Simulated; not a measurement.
# LaOF (R-3m): the host for defect calculations, part 4 of 4

Before any defect goes in: LaOF (R-3m) at rest, and how it screens a charge.

Plane-wave PAW DFT, PBEsol; relaxation of the host's cell and atoms; PAW set soft_1 (the session's first sound run).

So far. Step 3 (Dielectric tensors of the host): The principal values of the electronic dielectric tensor are 3.47, 3.78 and 3.78. The principal values of the static dielectric tensor are 13.46, 15.02 and 15.02.

### Step 7. Defect free supercell at the zone centre

Level of this step: plane-wave PAW DFT, PBEsol; single point of the defect-free host, a test of the k-point sampling; PAW set soft_1.

System of this step: LaOF (R-3m). It takes space group R-3m (No. 166, trigonal). Conventional cell: a = 4.014 Å, b = 4.014 Å, c = 20.069 Å, α = 90.00°, β = 90.00°, γ = 120.00°. Nearest to La lie 4 O at 2.38 to 2.40 Å and 4 F at 2.56 to 2.59 Å. Nearest to O lie 4 La at 2.38 to 2.40 Å. F has 4 La at 2.56 to 2.59 Å nearest. Farther neighbours and most contacts between anions are not listed.

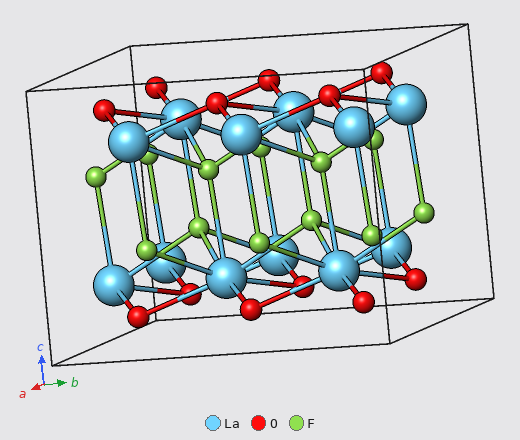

The cell of this step (lanthanum blue, oxygen red, fluorine green).

The input, pristine.sampling_gamma/input.yaml:

```yaml
crystal:
  lattice:
    - [-4.0135061892, 6.9515966363, 0.0]
    - [-12.0405185677, 0.0, 0.0]
    - [-2.0067530946, 1.1585994394, 6.6896932345]
  atoms:
    - { symbol: La, position: [0.129120157, 0.0860801046, 0.2252790583] }
    - { symbol: La, position: [0.370879843, 0.2472532287, 0.7747209417] }
    - { symbol: O, position: [0.1884489541, 0.1256326361, 0.869306275] }
    - { symbol: O, position: [0.3115510458, 0.2077006972, 0.130693725] }
    - { symbol: F, position: [0.0644924587, 0.0429949725, 0.6130452477] }
    - { symbol: F, position: [0.4355075413, 0.2903383609, 0.3869547523] }
    - { symbol: La, position: [0.129120157, 0.419413438, 0.2252790583] }
    - { symbol: La, position: [0.370879843, 0.580586562, 0.7747209417] }
    - { symbol: O, position: [0.1884489541, 0.4589659694, 0.869306275] }
    - { symbol: O, position: [0.3115510458, 0.5410340306, 0.130693725] }
    - { symbol: F, position: [0.0644924587, 0.3763283058, 0.6130452477] }
    - { symbol: F, position: [0.4355075413, 0.6236716942, 0.3869547523] }
    - { symbol: La, position: [0.129120157, 0.7527467713, 0.2252790583] }
    - { symbol: La, position: [0.370879843, 0.9139198954, 0.7747209417] }
    - { symbol: O, position: [0.1884489541, 0.7922993028, 0.869306275] }
    - { symbol: O, position: [0.3115510458, 0.8743673639, 0.130693725] }
    - { symbol: F, position: [0.0644924587, 0.7096616391, 0.6130452477] }
    - { symbol: F, position: [0.4355075413, 0.9570050275, 0.3869547523] }
    - { symbol: La, position: [0.629120157, 0.0860801046, 0.2252790583] }
    - { symbol: La, position: [0.870879843, 0.2472532287, 0.7747209417] }
    - { symbol: O, position: [0.6884489542, 0.1256326361, 0.869306275] }
    - { symbol: O, position: [0.8115510458, 0.2077006972, 0.130693725] }
    - { symbol: F, position: [0.5644924587, 0.0429949725, 0.6130452477] }
    - { symbol: F, position: [0.9355075413, 0.2903383609, 0.3869547523] }
    - { symbol: La, position: [0.629120157, 0.419413438, 0.2252790583] }
    - { symbol: La, position: [0.870879843, 0.580586562, 0.7747209417] }
    - { symbol: O, position: [0.6884489542, 0.4589659694, 0.869306275] }
    - { symbol: O, position: [0.8115510458, 0.5410340306, 0.130693725] }
    - { symbol: F, position: [0.5644924587, 0.3763283058, 0.6130452477] }
    - { symbol: F, position: [0.9355075413, 0.6236716942, 0.3869547523] }
    - { symbol: La, position: [0.629120157, 0.7527467713, 0.2252790583] }
    - { symbol: La, position: [0.870879843, 0.9139198954, 0.7747209417] }
    - { symbol: O, position: [0.6884489542, 0.7922993028, 0.869306275] }
    - { symbol: O, position: [0.8115510458, 0.8743673639, 0.130693725] }
    - { symbol: F, position: [0.5644924587, 0.7096616391, 0.6130452477] }
    - { symbol: F, position: [0.9355075413, 0.9570050275, 0.3869547523] }
basis:
  ecutwfc: 420
  xc_grid: 2
hamiltonian:
  xc: pbesol
  pseudopotentials: { kind: paw, paw: { folder: soft_1 }, xc_functional: pbe }
kpoints:
  mp_grid: { grid: [1, 1, 1] }
scf:
  occupations: { method: fermi_dirac, width: 0.01 }
  max_iter: 100
  lower_state_search: "off"
checkpoint:
  write: "../pristine.sampling_gamma.run"
  compress: false
  write_wavefunctions: false
  write_every: 100000
```

On the command line:

```bash
> dft run input.yaml --threads 4 --pin off --max-ram 17899MiB --backend cpu --events-out ev --progress --plain --runs-dir out
```

Numbers of over 12 decimals in the logs are rounded to 6 here.

The log of the run:

```text
[...]
Crystal: 36 atoms, lattice volume = 559.933 Å³
Basis set: ecut = 420 eV, 10939 PW (Γ), exchange–correlation on 108×162×96 points (8 copies of the dense FFT grid, shifted against one another)
Bands: 180, of which v1, the nominal top of the filled ones, is band 144 counted from 1 (143 counted from 0)
Symmetry: 12 space group operations
[...]
k-points: 1
[...]
SCF iter   1: F=—  HF=-90446.367745 eV  |F-HF|=—  |Δ(HF+E_count)|=         —  Δρ=4.15e-1  dr2=1.47e3  ethr=3.10e-3  ⟨swp⟩=9.0  Hψ=919  notcnv=0
[...]
SCF iter  13: F=-90347.918412 eV  HF=-90347.918412 eV  |F-HF|=4.12e-9  |Δ(HF+E_count)|=   2.85e-7  Δρ=1.88e-6  dr2=1.66e-8  ethr=3.47e-11  ⟨swp⟩=27.0  Hψ=1078  notcnv=0
SCF 1 converged in 13 iterations: F = -90347.918412 eV  dr2 = 1.66e-8
[...]
SCF converged after 13 iterations
Free energy (F): -90347.918412 eV
[...]
Internal energy: -90347.918412 eV  (E = F + TS)
E sigma→0 (E₀):  -90347.918412 eV
Fermi energy:    10.553054 eV
[...]
```

Run time: 4.2 s. Hardware: 4 threads of Arm Neoverse V1, shared host; peak memory 0.7 GiB.

### Step 8. Defect free supercell at the quarter point

The supercell is run at one point off the zone centre, to see how far that sampling misses the dense mesh.

pristine.sampling_quarter/input.yaml, as its differences from pristine.sampling_gamma/input.yaml of step 7:

```diff
@@ -49,3 +49,3 @@
 kpoints:
-  mp_grid: { grid: [1, 1, 1] }
+  mp_grid: { grid: [1, 1, 1], shift: [0.25, 0.25, 0.25] }
 scf:
@@ -55,3 +55,3 @@
 checkpoint:
-  write: "../pristine.sampling_gamma.run"
+  write: "../pristine.sampling_quarter.run"
   compress: false
```

The log of the run:

```text
[...]
Crystal: 36 atoms, lattice volume = 559.933 Å³
Basis set: ecut = 420 eV, 10939 PW (Γ), exchange–correlation on 108×162×96 points (8 copies of the dense FFT grid, shifted against one another)
Bands: 180, of which v1, the nominal top of the filled ones, is band 144 counted from 1 (143 counted from 0)
Symmetry: 12 space group operations
[...]
k-points: 1
[...]
SCF iter   1: F=—  HF=-90446.674388 eV  |F-HF|=—  |Δ(HF+E_count)|=         —  Δρ=4.06e-1  dr2=1.40e3  ethr=3.10e-3  ⟨swp⟩=7.0  Hψ=829  notcnv=0
[...]
SCF iter  12: F=-90348.705218 eV  HF=-90348.705218 eV  |F-HF|=6.75e-8  |Δ(HF+E_count)|=   1.70e-6  Δρ=2.33e-6  dr2=4.83e-8  ethr=3.47e-11  ⟨swp⟩=30.0  Hψ=1392  notcnv=0
SCF 1 converged in 12 iterations: F = -90348.705218 eV  dr2 = 4.83e-8
[...]
SCF converged after 12 iterations
Free energy (F): -90348.705218 eV
[...]
Internal energy: -90348.705218 eV  (E = F + TS)
E sigma→0 (E₀):  -90348.705218 eV
Fermi energy:    10.531188 eV
[...]
```

Elapsed: 4 s, on 4 threads; peak memory 0.93 GiB; 14 s of CPU time.

### Step 9. Results

```
primitive cell vectors, lengths                                      : 7.080, 7.080, 7.080 Å
electronic dielectric constant                                       : principal values (3.47, 3.78, 3.78)
static dielectric constant                                           : principal values (13.46, 15.02, 15.02)
gap on the k-mesh of the response run (PBEsol)                       : 4.34 eV
supercell relaxed in its symmetry less the displaced and relaxed one : 0.000 eV
energy an atom at the zone centre alone less that on the dense mesh  : 0.023 eV
energy an atom at one point at (¼, ¼, ¼) less that on the dense mesh : 0.001 eV
```

Step 4: From the first step to the last the energy fell by 0.024 eV, and the largest move was 0.015 Å (La13 and 11 other atoms alike). Step 5: The energy fell by 0.577 eV from the randomly displaced start; against the sites as typed, La20 ends farthest off, by 0.02 Å, once the mean shift is taken out. The displaced cell ends within 0.01 eV of the symmetric one relaxed in its symmetry, so no lower structure shows in this supercell. The k-mesh can miss the band edges, so this gap is an upper bound at this level. All at zero temperature.

[Logs are printed without paths, hosts, clocks, repeated set-up lines and the standing remarks that a program may print on its own settings, such as how far it seeks lower states.]

[Hosts, paths, dates, database ids (printed as entryN), source tags and the programs' standing remarks are cut or masked in the printed files.]

[Runs of the host that timed out are not shown.]

[For some hosts the program warned that the k-mesh of the response run may be too coarse for force constants and the static dielectric constant; such warnings are not always shown.]
